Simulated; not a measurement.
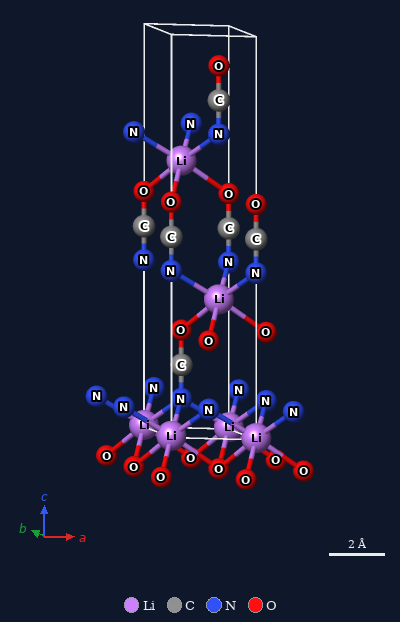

**Figure 1.** The structure (ball-and-stick view of the cell 3 times as large as that of the calculation, set on its symmetry axes, seen slightly off an axis; bonded neighbours outside the cell are drawn too). Near neighbours in the crystal (not all of them lie inside the picture): Li has 3 N at 2.16 Å and 3 O at 2.25 Å; C has 1 N at 1.26 Å and 1 O at 1.29 Å; N has 1 C at 1.26 Å and 3 Li at 2.16 Å; O has 1 C at 1.29 Å and 3 Li at 2.25 Å.

# Single-point calculation of LiCNO

The run: single-point calculation of LiCNO (R3m, 4 atoms in the cell). Method and program: DFT LDA, scalar-relativistic, plane waves, PAW, no spin polarisation.

The structure derives from a Materials Project entry. Figures and captions count atoms from 1; the log counts them from 0 in places.

### The input
```yaml
crystal:
  lattice:
    - [1.59265, 0.9195169062, 4.9860333333]
    - [-1.59265, 0.9195169062, 4.9860333333]
    - [0.0, -1.8390338124, 4.9860333333]
  atoms:
    - { symbol: Li, position: [0.0044935223, 0.0044935223, 0.0044935223] }
    - { symbol: C, position: [0.497791382, 0.497791382, 0.497791382] }
    - { symbol: "N", position: [0.413681784, 0.413681784, 0.413681784] }
    - { symbol: O, position: [0.5840333117, 0.5840333117, 0.5840333117] }
basis:
  ecutwfc: 520.0
kpoints:
  mp_grid: { grid: [9, 9, 9] }
hamiltonian:
  xc: lda
scf:
  occupations: { method: gaussian, width: 0.05 }
output:
  forces: true
  stress: true
  eigenvalues: true
  write_density: true
  write_potential: true
  elf: true
  volumetric_format: npy
```

Machine: 1 thread of Intel Xeon (Granite Rapids), 32 GiB of memory available, shared host.

Command:
```bash
dft run input.yaml --threads 1 --pin off --max-ram 2048MiB --backend cpu --events-out ev --progress --plain --runs-dir out
```

### The program's output
```
basis.fft_grid_basis auto: the FFT boxes are laid along the combinations [[1, -1, 0], [0, 1, 0], [0, -1, 1]] of the cell's own vectors, 3.185, 5.314 and 3.185 Å long. The dense box has 24×40×24 points. Along the cell's own vectors, as sized, it would have 40×40×40, 2.78 times as many. Of the 6 symmetry operations that the crystal satisfies within crystal.symmetry.tolerance (time reversal apart; of a slab, those that keep its plane) the dense box along the cell's own vectors carries 6, and the one as laid loses 4 of those. basis.fft_grid_basis: typed keeps the cell's own vectors: state it where this run's energies or levels are differenced outside the engine with another run's, or held beside a run that keeps those vectors. Those combinations have planes normal to reciprocal vector 3, as the cell's own vectors have. Each planar average written beside output.write_density, output.write_potential has a row for each plane of the box: 24. The volumetric files lie along those combinations, not along the cell's own vectors: a cube or XSF file states them, and fields.json those of NumPy files.
Engine: dft, x86_64-unknown-linux-gnu
Pseudopotentials: kind: paw
Pseudopotential: Li, paw, valence charge 3, recommended cutoff 420 eV (normal), Li.paw
Pseudopotential: C, paw, valence charge 4, recommended cutoff 420 eV (normal), C.paw
Pseudopotential: N, paw, valence charge 5, recommended cutoff 420 eV (normal), N.paw
Pseudopotential: O, paw, valence charge 6, recommended cutoff 420 eV (normal), O.paw
Functional definition: SPW92
  exchange = slater_x
  correlation = pw_c
Crystal: 4 atoms, lattice volume = 43.811 Å³
Basis set: ecut = 520 eV, 1171 PW (Γ), FFT grids on a1−a2, a2, −a2+a3
Bands: 13, of which v1, the nominal top of the filled ones, is band 9 counted from 1 (8 counted from 0)
Symmetry: 6 space group operations
Space group: R3m (ITA 160), of the structure as read, at distance tolerance 3.5e-5 Å
k-points: 85 of 729 (time reversal used)
Non-local potential: Li, projectors of the file, l = 0: 3, l = 1: 2, l = 2: 1
Non-local potential: C, projectors of the file, l = 0: 2, l = 1: 2, l = 2: 1
Non-local potential: N, projectors of the file, l = 0: 2, l = 1: 2, l = 2: 1
Non-local potential: O, projectors of the file, l = 0: 2, l = 1: 2, l = 2: 1
PAW form: soft (Blöchl's): semilocal exchange-correlation on the pseudo side does not see the compensation charge
PAW frozen core: C, regenerated for the run's functional, and the local potential with it (the file was generated under x = pbe(κ = 0.804, μ = 0.2195149727645171), c = pbe(β = 0.06672455060314922))
PAW frozen core: N, regenerated for the run's functional, and the local potential with it (the file was generated under x = pbe(κ = 0.804, μ = 0.2195149727645171), c = pbe(β = 0.06672455060314922))
PAW frozen core: O, regenerated for the run's functional, and the local potential with it (the file was generated under x = pbe(κ = 0.804, μ = 0.2195149727645171), c = pbe(β = 0.06672455060314922))
PAW one-centre angular grid: Li, 110 points (default); XC on 64 Gauss nodes
PAW one-centre angular grid: C, 110 points (default); XC on 64 Gauss nodes
PAW one-centre angular grid: N, 110 points (default); XC on 64 Gauss nodes
PAW one-centre angular grid: O, 110 points (default); XC on 64 Gauss nodes
Initial density: superposition of atomic densities (neutral atoms: chi_scale 0, normalization atom), corrected by the library's trained network
Initial wavefunctions: pseudopotential atomic-orbital guess
Functional: x = slater, c = lda
SCF iter   1: F=—  HF=-1374.639025 eV  |F-HF|=—  |Δ(HF+E_count)|=         —  Δρ=9.90e-3  dr2=4.19e-2  ethr=1.77e-3  ⟨swp⟩=5.8  Hψ=6044  notcnv=0
preconditioner: auto → none  [insulator: Δε(μ)=3.973 eV  Ē_g=14.397 eV  σ=0.050 eV  W_gap=1.00  n_scr=8 (ndim 8)  ℏωp=22.4 eV  f_vac=0.003  D(μ)=0.00/eV (n_scr^D=0)  ε∞_Penn≈3.4]
SCF iter   2: F=—  HF=-1374.622127 eV  |F-HF|=—  |Δ(HF+E_count)|=   1.69e-2  Δρ=3.29e-3  dr2=2.64e-3  ethr=2.33e-4  ⟨swp⟩=2.9  Hψ=2863  notcnv=0
SCF iter   3: F=—  HF=-1374.620573 eV  |F-HF|=—  |Δ(HF+E_count)|=   1.55e-3  Δρ=7.73e-4  dr2=1.57e-4  ethr=1.47e-5  ⟨swp⟩=2.4  Hψ=1413  notcnv=0
SCF iter   4: F=—  HF=-1374.620513 eV  |F-HF|=—  |Δ(HF+E_count)|=   6.02e-5  Δρ=9.43e-5  dr2=2.04e-6  ethr=8.70e-7  ⟨swp⟩=2.4  Hψ=1728  notcnv=0
SCF iter   5: F=—  HF=-1374.620511 eV  |F-HF|=—  |Δ(HF+E_count)|=   2.33e-6  Δρ=2.04e-5  dr2=2.08e-7  ethr=1.13e-8  ⟨swp⟩=2.5  Hψ=1744  notcnv=0
SCF iter   6: F=-1374.620511 eV  HF=-1374.620511 eV  |F-HF|=2.10e-9  |Δ(HF+E_count)|=   3.00e-8  Δρ=3.38e-6  dr2=3.40e-9  ethr=5.56e-10  ⟨swp⟩=8.2  Hψ=6245  notcnv=0
SCF 1 converged in 6 iterations: F = -1374.620511 eV  dr2 = 3.40e-9
  greatest PAW one-centre occupation: 1.000 electrons in one spin orbital (limit 2), on the Li atom at site 0 (counted from 0), in its partial waves of l = 0
```

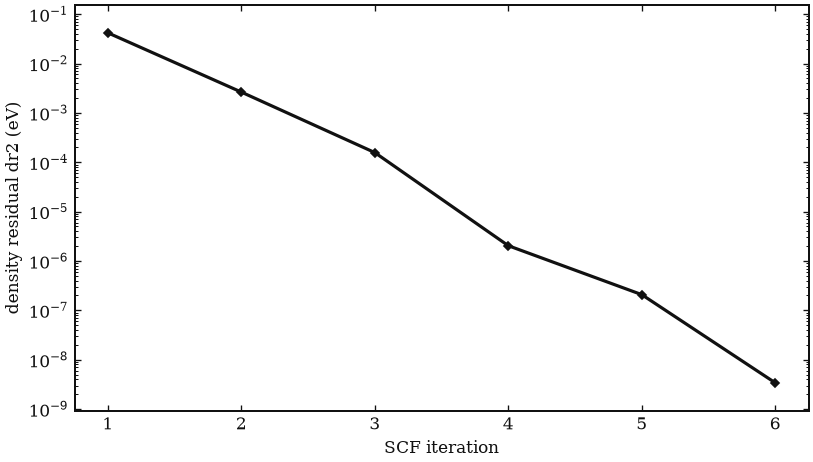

**Figure 2.** Convergence of the self-consistent field: density residual dr2 against the SCF iteration. The residual falls at every step.

```
SCF converged after 6 iterations
Free energy (F): -1374.620511 eV
Harris-Foulkes:  -1374.620511 eV  (|F-HF|=2.10e-9)
Internal energy: -1374.620511 eV  (E = F + TS)
E sigma→0 (E₀):  -1374.620511 eV
Fermi energy:    3.788647 eV
--- Per-component energies (eV) ---
  E_band       = -168.168461
  E_kinetic    = 405.265654
  E_local      = -934.329867  (includes V_loc(G=0)·N_el)
  E_nonlocal   = 92.929916
  E_hartree    = 289.286347
  E_xc         = -185.008694
  E_vxc        = -235.472408  (∫ρ·V_xc dr)
  E_paw        = -374.846715  (= ΣΔE_a)
  E_vpaw       = -75.135533  (= ΣTr[D̂ρ^β])
  E_aug_tail   = 0.000654  (compensation charges beyond the density's cutoff)
  E_ewald      = -668.157603
  E_core_change = 0.239798  (= ΣΔE_core)
  E_smearing   = -0.000000  (= −TS)
  E_closure    = -0.000000  (closes the sum)
  Σ components = -1374.620511   (vs F -1374.620511, Δ=0.00e0)
--- Forces (eV/Å), atoms counted from 1 ---
  atom   1  Li     0.00000000     0.00000000     0.02697177
  atom   2  C     -0.00000000     0.00000000    -1.34330665
  atom   3  N      0.00000000     0.00000000     5.94098414
  atom   4  O     -0.00000000     0.00000000    -4.62468682
  max |Σ_I F_I| component: 3.76e-5 eV/Å
--- Stress (GPa, compression-positive) ---
       -1.289810       0.000000      -0.000000
        0.000000      -1.289810      -0.000000
       -0.000000       0.000000     -56.900713
  P = ⅓ Tr σ = -19.8268 GPa (-198.268 kbar)
--- Band table (eV; the first three rows and the last of 85) ---
  k-point 0: bands = ["-40.5311", "-18.5282", "-14.0307", "-5.9033", "-2.0172", "-1.6354", "-1.6354", "1.6370", "1.6370", "5.8221", "8.5895", "8.5895", "10.8106"]
  k-point 1: bands = ["-40.5298", "-18.4948", "-13.9849", "-5.8433", "-2.0514", "-1.9057", "-1.6840", "1.3360", "1.5560", "6.2372", "8.3052", "8.5577", "11.2135"]
  k-point 2: bands = ["-40.5266", "-18.4088", "-13.8645", "-5.6852", "-2.6885", "-1.9511", "-1.8042", "0.6768", "1.3579", "6.9851", "7.8094", "8.4809", "12.1378"]
  k-point 84: bands = ["-40.5298", "-18.4805", "-14.0563", "-5.2512", "-2.8610", "-1.9811", "-1.7346", "1.4993", "1.6952", "6.7566", "8.2114", "8.3833", "11.3949"]
```

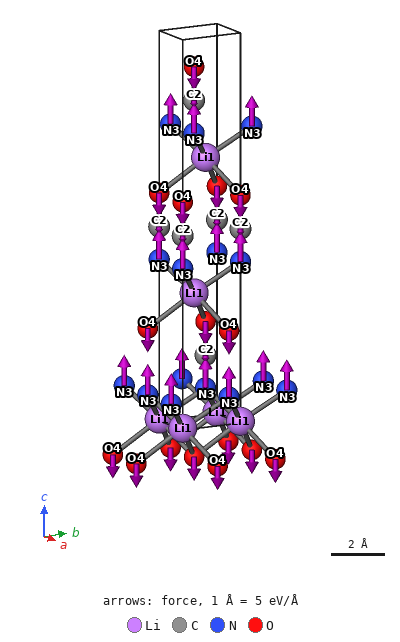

**Figure 3.** Forces on the atoms as pink arrows (ball-and-stick view of the cell 3 times as large as that of the calculation, set on its symmetry axes, seen slightly off an axis; bonded neighbours outside the cell are drawn too; atoms are numbered from 1 in the order of the input); the smallest are left out. The largest act on N3 (5.94 eV/Å); O4 (4.62 eV/Å). The geometry is not a stationary point of this energy.

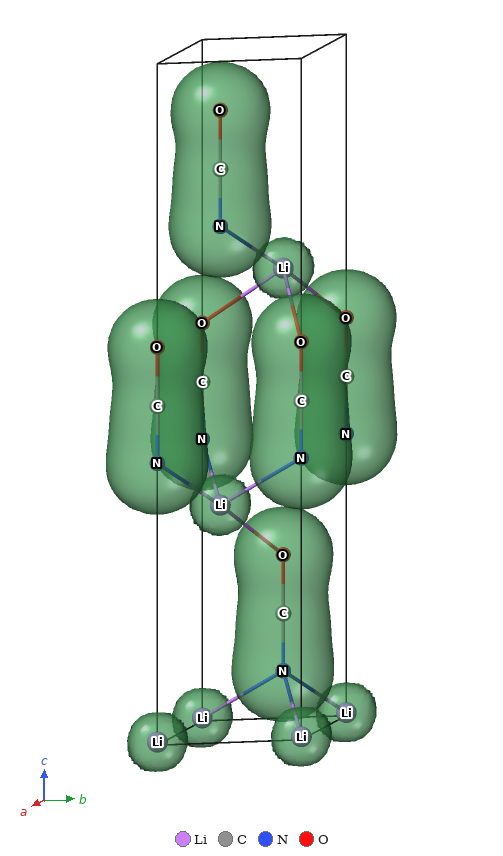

**Figure 4.** Isosurface of the valence charge density (pseudo) at 0.2 e/Å³ (green), seen at an oblique angle. Sticks mark near contacts. The outline is the cell set on symmetry axes. At this value the density breaks into separate islands; it holds about 90 % of the electrons treated as valence (semicore included). It is pinched off along the Li–N (2.16 Å) and Li–O (2.25 Å) contacts. On the grid the lowest density along these lines, outside the cores, is 2.7 e/Å³ (C–N, 1.26 Å), 2.5 e/Å³ (C–O, 1.29 Å), 0.17 e/Å³ (Li–N, 2.16 Å) and 0.09 e/Å³ (Li–O, 2.25 Å). Core electrons are frozen (PAW), so the fields are smoothed inside the atomic spheres.

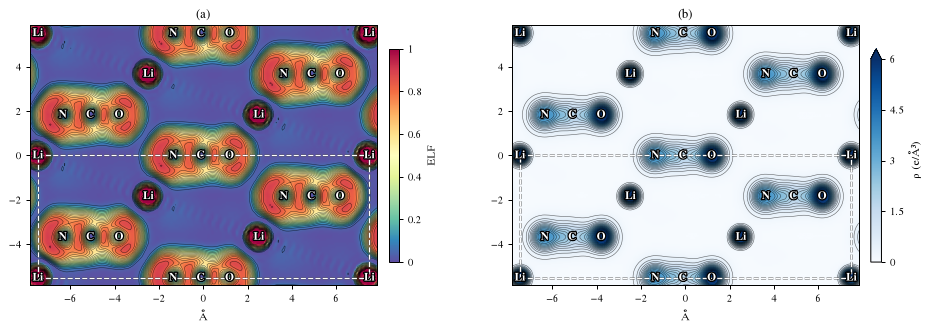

**Figure 5.** (a) ELF; (b) valence pseudo-density on the (110) plane of the conventional cell. Atoms in the plane: Li, C, N and O. C–N (1.26 Å): ρ is about 2.8 e/Å³ halfway; the ELF peaks at about 0.85 between the atoms (inside overlapping PAW spheres, so only a guide) (a double or triple bond). Li–N (2.16 Å): the density is about 0.24 e/Å³ at the midpoint; the ELF is about 0.65 at the midpoint. Away from the nuclei the density in this plane falls to 0.02 e/Å³ at its lowest. The strong features right at Li lie inside the PAW spheres (semicore, d or f shells) and say nothing about bonding.

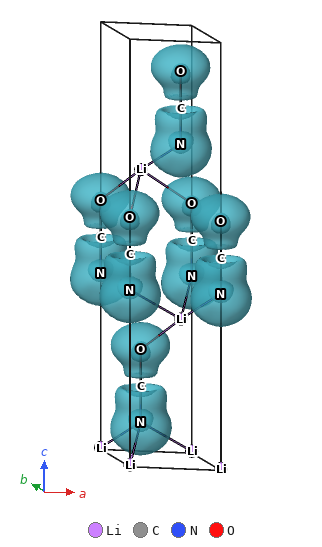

**Figure 6.** Isosurface of the electron localisation function at 0.65 (cyan), seen slightly off an axis. Only the valence region is drawn (cores and ρ < 0.01 e/Å³ removed). Sticks mark near contacts. The outline is the cell set on symmetry axes. Profiles from the grid: C–N (1.26 Å): the ELF peaks at about 0.85 between the atoms (inside overlapping PAW spheres, so only a guide) (a double or triple bond). C–O (1.29 Å): the ELF peaks at about 0.85 between the atoms (inside overlapping PAW spheres, so only a guide) (a shared but strongly polarised pair).

### Results in brief

- outcome: converged
- space group (tolerance 0.01 Å): R3m (160)
- electrons treated: 18
- free energy: −1374.6205 eV
- Fermi energy: 3.789 eV
- gap on the k-point mesh: 4.07 eV
- pressure: −19.83 GPa
- largest force (length of the vector): 5.941 eV/Å
- wall time: 3.8 s
- peak memory: 0.4 GiB
